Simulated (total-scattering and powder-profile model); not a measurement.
# Reading crystallite size from peak widths: SrAuSi₃

SrAuSi₃ in the tetragonal space group I4mm; a = 4.428 Å and c = 9.910 Å (computed by DFT). The lines were simulated for Cu Kα₁ radiation with everything equal but the crystallites: large ones, ones of 8 nm and 5 nm, and ones with a microstrain of 0.2 %. The left panel shows the shape that the simulation gives one line, without its neighbours; the right one shows the widths of all lines.

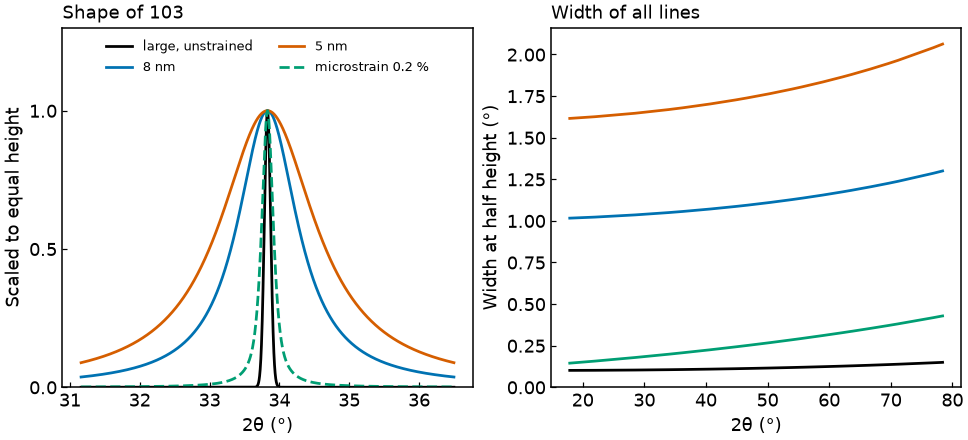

(103) at 33.8° is 0.105° wide for large, unstrained crystallites, which is the instrument's share, and 1.669° for crystallites of 5 nm. Scherrer's formula D = 0.9λ/(β cos θ), with the difference of 1.563° as β, gives 5.3 nm, close to the 5 nm put in. Microstrain, a spread of the lattice constants, broadens lines by 4ε tan θ and so acts most at high angles (0.145° to 0.429° wide over this range at 0.2 %), while the size broadens them by 1/cos θ, nearly evenly at low angles. That difference tells the two apart.
